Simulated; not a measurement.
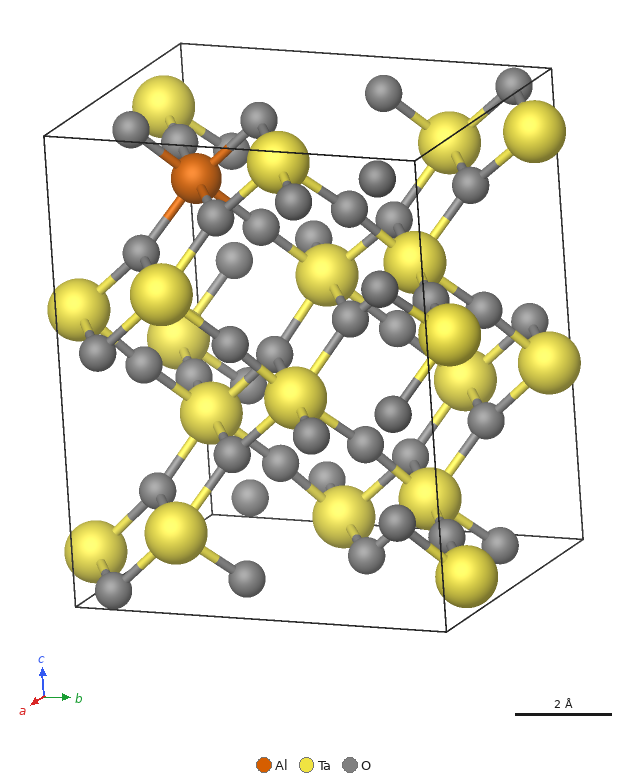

The input geometry (ball-and-stick view of the cell of the calculation, seen slightly off an axis). An atom can appear more than once, as a periodic image.

# Run report: Ta15AlO40, single-point calculation (part 1 of 2)

- system: Ta15AlO40 (defect cell, 56 atoms in the cell)
- method: DFT PBE, scalar-relativistic, plane waves, PAW, spin-polarised

The structure derives from a Materials Project entry.

## Log
```
Warning: the band count 239 (scf.n_extra_bands) hosts the net moment |M| = 0.9900 μB (N_el = 438) but caps the reachable moment at 2·n_bands − N_el = 40.0000 μB, below the 276 bands that the automatic rule leaves for it — a moment growing past the seed, or the majority channel's smearing tail, pins there with fewer empty majority states than that count leaves; raise or omit scf.n_extra_bands unless the cap is intended
Warning: checkpoint.read: spin seed differs: saved d7751d9744d6…, current 0892d67a77ee…; the loaded state replaces the seed-built initial guess (but the starting_ns of a DFT+U solve that opens without the state's occupation matrices), so the run may converge into the producing seed's basin, or, where the symmetry group that follows from this deck's starting moments and starting_ns does not hold the saved magnetisation, lose that magnetisation at its first build. Where atoms have moved since the state was saved, this difference can also decide whether moments are moved with them. A self-consistent run of this deck without the state starts from its starting moments and, under a DFT+U term, its starting_ns
scf.n_extra_bands = 20 over 219 filled bands (N_el = 438.0): the run solves 239 bands
Engine: dft, aarch64-unknown-linux-gnu
Pseudopotentials: kind: paw
Pseudopotential: Al, paw, valence charge 3, recommended cutoff 420 eV (normal), Al.paw
Pseudopotential: Ta, paw, valence charge 13, recommended cutoff 420 eV (normal), Ta.paw
Pseudopotential: O, paw, valence charge 6, recommended cutoff 420 eV (normal), O.paw
Functional definition: PBE
  parameter kappa = 0.804
  parameter beta = 0.06672455060314922
  exchange = pbe_x(kappa = kappa, mu = beta*pi^2/3)
  correlation = pbe_c(beta = beta)
Crystal: 56 atoms, lattice volume = 775.028 Å³
Basis set: ecut = 420 eV, 15167 PW (Γ), exchange–correlation on 108×128×150 points (8 copies of the dense FFT grid, shifted against one another)
Bands: 239, of which v1, the nominal top of the filled ones, is band 219 counted from 1 (218 counted from 0)
Symmetry: 1 space group operations
Space group: P1 (ITA 1), of the structure as read, at distance tolerance 9.2e-5 Å
Magnetic group: BNS 1.1 (UNI 1), of the structure as read, at distance tolerance 9.2e-5 Å
k-points: 2
Non-local potential: Al, projectors of the file, l = 0: 2, l = 1: 2, l = 2: 1
Non-local potential: Ta, projectors of the file, l = 0: 3, l = 1: 2, l = 2: 2, l = 3: 1
Non-local potential: O, projectors of the file, l = 0: 2, l = 1: 2, l = 2: 1
PAW form: soft (Blöchl's): semilocal exchange-correlation on the pseudo side does not see the compensation charge
PAW one-centre angular grid: Al, 110 points (default); XC on 64 Gauss nodes
PAW one-centre angular grid: Ta, 590 points (default); XC on 64 Gauss nodes
PAW one-centre angular grid: O, 110 points (default); XC on 64 Gauss nodes
Initial density: read from a saved state, or passed on in memory by an earlier SCF of this step, an earlier step, the calling program or the single point that the run made first
Stability of the state it starts from, as read at its close in the collinear treatment: not read negative (Ritz values of 1 − χ₀K, real part plus size of imaginary part, from 0.79 to 0.93, by its mixing steps under no symmetry); its run was given moments
Starting moments: Σ|m| = 1.03 μB on 38 of 56 sites; this step starts from the density that it was given
Initial wavefunctions: pseudopotential atomic-orbital guess
Functional: x = pbe(κ = 0.804, μ = 0.2195149727645171), c = pbe(β = 0.06672455060314922)
iter 1 solved again at ethr=6.99e-8 eV; its pass at ethr=3.10e-3 eV (dr2=3.06e-4 eV) is discarded
SCF iter   1: F=—  HF=-172274.242396 eV  |F-HF|=—  |Δ(HF+E_count)|=         —  Δρ=4.76e-7 (↑4.76e-7 ↓4.18e-7)  dr2=4.61e-9  dr2_m=3.68e-10  M=1.024 μB ∫|m|=1.285 μB  β_m=0.30  ethr=6.99e-8  ⟨swp⟩=4.5  Hψ=6976  notcnv=0
eigensolver tolerance schedule: the retry pair's looser diagonalisation over-reported the residual by 66420.03 of it (diagonalisation noise at an unbounded share of the residual, at the tolerance the schedule requests for it); recorded, not acted on — ethr = c·dr2/N_el stays at c = 1.0e-1
preconditioner: auto → none  [metal: Δε(μ)=0.048 eV  Ē_g=10.017 eV  σ=0.050 eV  W_gap=0.50  n_scr=198 (ndim 8)  ℏωp=23.8 eV  f_vac=0.155  D(μ)=12.97/eV (n_scr^D=70)]
SCF iter   2: F=—  HF=-172274.243820 eV  |F-HF|=—  |Δ(HF+E_count)|=   1.42e-3  Δρ=7.34e-7 (↑2.64e-7 ↓7.34e-7)  dr2=1.29e-8  dr2_m=6.62e-10  M=1.024 μB ∫|m|=1.285 μB  β_m=0.30  ethr=1.05e-12  ⟨swp⟩=9.5  Hψ=3708  notcnv=0
SCF iter   3: F=—  HF=-172274.243820 eV  |F-HF|=—  |Δ(HF+E_count)|=  2.91e-11  Δρ=6.50e-7 (↑3.60e-7 ↓6.50e-7)  dr2=1.41e-8  dr2_m=5.06e-10  M=1.024 μB ∫|m|=1.285 μB  β_m=0.21  ethr=1.05e-12  ⟨swp⟩=3.0  Hψ=1771  notcnv=0
SCF iter   4: F=-172274.243820 eV  HF=-172274.243820 eV  |F-HF|=9.31e-10  |Δ(HF+E_count)|=  6.40e-10  Δρ=2.50e-7 (↑2.12e-7 ↓2.50e-7)  dr2=1.41e-9  dr2_m=1.78e-10  M=1.024 μB ∫|m|=1.285 μB  ethr=1.05e-12  ⟨swp⟩=2.0  Hψ=1348  notcnv=0
SCF 1 converged in 4 iterations: F = -172274.243820 eV  dr2 = 1.41e-9
  greatest PAW one-centre occupation: 0.999 electrons in one spin orbital (limit 2), on the Ta atom at site 8 (counted from 0), in its partial waves of l = 0
```

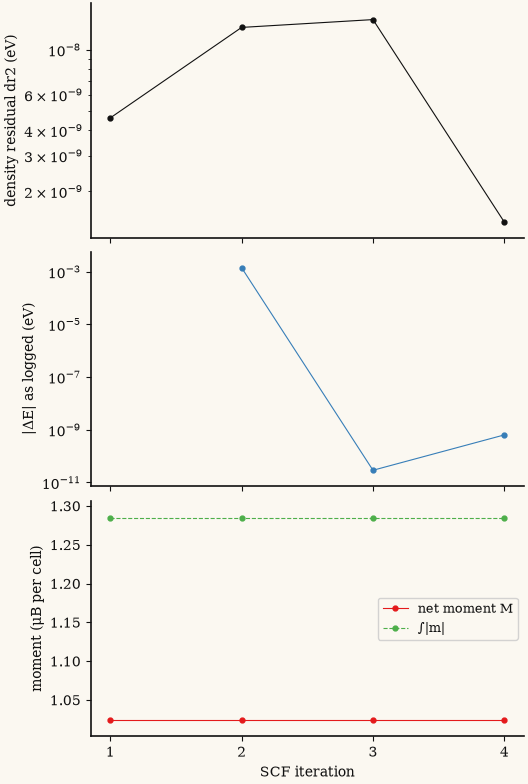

Convergence of the self-consistent field: density residual dr2, size of the energy change and magnetic moment against the SCF iteration. The residual comes down, with one marked jump up, by a factor of about 3, at step 2. The net moment stays at 1.0 μB per cell.

```
NSCF: frozen V_eff on 2 k-points
SCF converged after 4 iterations
Magnetization: 1.0240 μB (219.5120 up, 218.4880 down)
Absolute magnetization: 1.2848 μB (∫|ρ↑−ρ↓|, with the PAW one-centre terms)
Spin contamination: 0.0136 ħ² per cell (⟨S²⟩ above its minimum at these occupations)
Per-site moments (μB) at R_I (Å): [(-0.0011965540818050099, 0.7700620151732617), (-0.0016619327665477162, 0.780684795252149), (-0.005789829224126579, 0.7796568245102607), (-0.002029262855434505, 0.7849605057857394), (-0.002443932855960581, 0.7906402278839746), (-0.0013176662413852478, 0.7824323647426454), (-0.00466859054526047, 0.776101379688761), (-0.0012693422637304898, 0.7856943428223165), (-0.0060786514727088695, 0.7534497756417436), (-0.0020804837572731107, 0.7967077115683279), (-0.00498637911551065, 0.7958729355675355), (-0.0017288333528894992, 0.7832954143755061), (-0.0024467485075929073, 0.7796243813033353), (-0.001325000116892313, 0.7919787657934293), (-0.0032631353057263842, 0.7874018223375944), (-0.0016583055930832718, 0.7828852290195636), (0.1088722148656315, 0.7714405086316994), (0.018291820291279605, 0.79809051643544), (0.027863813074755057, 0.8068920051250879), (0.01526556535822306, 0.7968874476874626), (0.026632046428502323, 0.8019515680776489), (0.010435021341087529, 0.7959718613222998), (0.08830522113149109, 0.7707162357025215), (0.011630894021022865, 0.7967602030740184), (0.0632745647513949, 0.7966126761566112), (0.018672069505695228, 0.7965530271036435), (0.02845947281977319, 0.7980846855157964), (0.013613019208302808, 0.7959773548628195), (0.017799613290168673, 0.7973241767642603), (0.013097509333009924, 0.795525759389384), (0.04699339083632009, 0.7978281687445357), (0.018459505316038575, 0.7967077115683279), (0.014393364576740356, 0.795546689697278), (0.028625068166002857, 0.8092890120168189), (0.009006092505295885, 0.8232410748981538), (0.03645827014903644, 0.798201754372905), (0.008996495928560189, 0.8250322751460569), (0.016105383415686358, 0.8214097432627756), (0.011468544627106052, 0.8209110051498515), (0.013819532891354052, 0.821547902478338), (0.013845704908619789, 0.816695227464616), (0.03207143632666768, 0.7999944910144265), (0.011254429975454327, 0.8140760718475206), (0.02949934009075248, 0.8175513386475644), (0.012236808620824526, 0.8091630281880898), (0.015466750211109596, 0.810756653117531), (0.012678478973826136, 0.8090821457854903), (0.02550935829563695, 0.8085702617785698), (0.08742412933091023, 0.7534497756417436), (0.0008143053969185941, 0.780684795252149), (0.053724966163774306, 0.7864360295871334), (0.00023648564091953853, 0.7832954143755061), (0.012657091743347362, 0.7796243813033353), (-2.0408760706067716e-5, 0.7824323647426454), (0.030222390123566648, 0.7874018223375944), (0.0004682750590373583, 0.7828852290195636)]
Free energy (F): -172274.243820 eV
Harris-Foulkes:  -172274.243820 eV  (|F-HF|=9.31e-10)
Internal energy: -172274.227612 eV  (E = F + TS)
E sigma→0 (E₀):  -172274.235716 eV
Entropy (-TS):   -0.016208 eV (-0.289 meV/atom)
Fermi energy:    6.653292 eV
--- Per-component energies (eV) ---
  E_band       = -4242.152537
  E_kinetic    = 12462.111786
  E_local      = -34536.898436  (includes V_loc(G=0)·N_el)
  E_nonlocal   = 2145.225524
  E_hartree    = 12820.057430
  E_xc         = -6241.619596
  E_vxc        = -6818.442012  (∫ρ·V_xc dr)
  E_paw        = -132746.823385  (= ΣΔE_a)
  E_vpaw       = -3134.364270  (= ΣTr[D̂ρ^β])
  E_aug_tail   = 0.099555  (compensation charges beyond the density's cutoff)
  E_ewald      = -26176.380490
  E_smearing   = -0.016208  (= −TS)
  E_closure    = 0.000000  (closes the sum)
  Σ components = -172274.243820   (vs F -172274.243820, Δ=0.00e0)
--- Forces (eV/Å), atoms counted from 1 ---
  atom   1  Al     0.00272408     0.00817291    -0.00997594
  atom   2  Ta    -0.01345894     0.00149668     0.01511915
  atom   3  Ta    -0.00414864    -0.00316445    -0.00490885
  atom   4  Ta     0.00086689     0.00064215    -0.00505823
  atom   5  Ta    -0.00108450     0.00333102     0.00481003
  atom   6  Ta    -0.00165705    -0.00192405    -0.00819212
  atom   7  Ta    -0.00098669     0.00471416     0.01025692
  atom   8  Ta    -0.01675883     0.00327578    -0.00422772
  atom   9  Ta    -0.00667992     0.00403709    -0.00197616
  atom  10  Ta     0.01075652    -0.00180455    -0.00800128
  atom  11  Ta    -0.01186636    -0.01123191     0.00984779
  atom  12  Ta     0.00441814    -0.00198684     0.00140864
  atom  13  Ta    -0.00978242    -0.00226538    -0.01198998
  atom  14  Ta    -0.00621526    -0.00310030     0.00733920
  atom  15  Ta    -0.00582150     0.01633077     0.00324884
  atom  16  Ta    -0.00312727    -0.00524721    -0.01248566
  atom  17  O     -0.00622889    -0.01599770     0.00856110
  atom  18  O      0.00503882    -0.02821641    -0.00120470
  atom  19  O      0.00037789     0.03890879    -0.00012954
  atom  20  O      0.00386378     0.00225026    -0.00002227
  atom  21  O      0.00022724    -0.03925789    -0.00144648
  atom  22  O     -0.00032078     0.02035639    -0.00193085
  atom  23  O     -0.00939700     0.01235877     0.00172601
  atom  24  O      0.00141159     0.00063519    -0.00215010
  atom  25  O     -0.00111238    -0.00485464    -0.00737788
  atom  26  O      0.00034121    -0.01337291    -0.00235308
  atom  27  O     -0.00027764     0.00959991     0.00026397
  atom  28  O     -0.00073220     0.00166994     0.00055360
  atom  29  O     -0.00434422    -0.01240554    -0.00311220
  atom  30  O     -0.00328217     0.00858739     0.00156912
  atom  31  O     -0.00279259    -0.00268924    -0.00789257
  atom  32  O     -0.00139386     0.00582033    -0.00100820
  atom  33  O      0.00605230    -0.00108547     0.00288018
  atom  34  O      0.01499631    -0.00185105    -0.00723606
  atom  35  O     -0.00844327    -0.00098487    -0.00369711
  atom  36  O     -0.02238780     0.00359171     0.00145567
  atom  37  O      0.01579985     0.00023752    -0.00347064
  atom  38  O      0.00514291     0.00100353     0.00584734
  atom  39  O      0.02406422     0.00237820    -0.00017970
  atom  40  O     -0.00550591    -0.00307898    -0.00766865
  atom  41  O     -0.01088339     0.00039164    -0.00513719
  atom  42  O      0.00469502     0.00163046     0.02256979
  atom  43  O     -0.00027015     0.00326827    -0.00202781
  atom  44  O      0.01967440     0.00058726     0.00286454
  atom  45  O     -0.01370275     0.00083655     0.00577065
  atom  46  O      0.02094456    -0.00139788    -0.00858139
  atom  47  O      0.01074102     0.00008643     0.00004268
  atom  48  O      0.00207239     0.00235852     0.00342889
  atom  49  O      0.01023626    -0.00322546    -0.00214363
  atom  50  O      0.00086199     0.00178550     0.00882780
  atom  51  O      0.00171653     0.00553899    -0.00764304
  atom  52  O      0.00062403     0.00341081     0.00268199
  atom  53  O      0.00215519     0.00050290     0.01140037
  atom  54  O      0.00116439    -0.00066952     0.00756511
  atom  55  O     -0.00127051    -0.00858011    -0.01105965
  atom  56  O      0.00297615    -0.00141096     0.01423341
  max |Σ_I F_I| component: 1.59e-5 eV/Å
--- Band table (eV) ---
  k-point 0 ↑: bands = ["-61.0966", "-61.0751", "-61.0706", "-61.0635", "-61.0627", "-61.0538", "-61.0457", "-61.0313", "-61.0298", "-60.9816", "-60.9815", "-60.9619", "-60.9400", "-60.9346", "-60.8046", "-27.8310", "-27.8185", "-27.8046", "-27.7932", "-27.7769", "-27.7668", "-27.7577", "-27.7408", "-27.7329", "-27.7243", "-27.7079", "-27.6885", "-27.6844", "-27.6788", "-27.6582", "-27.6504", "-27.6353", "-27.6277", "-27.6245", "-27.5987", "-27.5976", "-27.5925", "-27.5890", "-27.5838", "-27.5761",
      "-27.5670", "-27.5628", "-27.5599", "-27.5594", "-27.5524", "-27.5461", "-27.5444", "-27.5443", "-27.5421", "-27.5237", "-27.5054", "-27.4968", "-27.4910", "-27.4829", "-27.4516", "-27.4189", "-27.4078", "-27.3849", "-27.3379", "-27.3280", "-11.7052", "-11.4120", "-11.2107", "-11.1470", "-11.0390", "-11.0247", "-10.9264", "-10.8228", "-10.7642", "-10.6236", "-10.6150", "-10.5637", "-10.5081", "-10.4688", "-10.4266", "-10.3731", "-10.3588", "-10.3278", "-10.2988", "-10.2761",
      "-10.2701", "-10.2299", "-10.2205", "-10.1914", "-10.0530", "-9.9911", "-9.9566", "-9.8025", "-9.7845", "-9.7801", "-9.7451", "-9.7437", "-9.7075", "-9.6975", "-9.6734", "-9.1791", "-9.0210", "-8.9441", "-8.9153", "-8.7549", "0.5552", "0.7557", "0.7847", "0.8159", "0.8852", "0.8994", "0.9474", "0.9869", "1.0201", "1.0514", "1.0692", "1.1230", "1.1950", "1.2982", "1.5756", "1.6339", "1.6691", "1.6734", "1.7133", "1.8094",
      "1.8275", "1.8640", "1.9561", "1.9629", "2.1853", "2.2423", "2.2706", "2.3631", "2.3823", "2.4739", "2.5478", "2.6068", "2.6833", "2.7054", "2.7949", "2.8496", "2.8592", "2.8944", "2.9232", "2.9397", "2.9513", "2.9996", "3.0374", "3.0809", "3.1248", "3.1558", "3.1928", "3.2361", "3.2437", "3.3536", "3.3749", "3.3924", "3.4306", "3.4498", "3.4659", "3.5086", "3.5869", "3.6162", "3.6381", "3.6912",
      "3.7132", "3.7445", "3.8085", "3.8919", "3.9468", "3.9953", "4.0288", "4.0743", "4.1387", "4.1747", "4.1971", "4.2207", "4.3206", "4.3520", "4.4089", "4.5133", "4.5397", "4.5852", "4.6133", "4.6402", "4.7445", "4.8066", "4.8292", "4.8641", "4.8916", "4.9488", "4.9782", "4.9902", "5.0339", "5.0529", "5.1464", "5.2038", "5.2410", "5.2652", "5.3432", "5.4075", "5.5620", "5.6138", "5.7055", "5.7174",
      "5.7983", "5.8176", "5.8737", "5.8998", "5.9228", "5.9402", "5.9955", "6.0254", "6.0392", "6.0697", "6.0836", "6.1185", "6.1322", "6.2028", "6.2150", "6.2363", "6.2475", "6.4097", "6.5740", "6.7129", "9.2549", "9.4029", "9.7604", "9.9031", "9.9435", "9.9681", "9.9851", "10.0961", "10.1400", "10.6037", "10.7684", "10.8073", "10.8284", "10.9260", "10.9790", "11.1603", "11.2230", "11.2692", "11.3303"]
```

The run behind this (56 atoms in its input) needed 39 s of wall time on 8 threads of Arm Neoverse V2, with a peak memory of 4.4 GiB. Launch command: `dft run input.yaml --threads 8 --pin off --max-ram 16384MiB --backend cpu --events-out ev --progress --plain --runs-dir out`. The machine was shared, and the program was a development build.
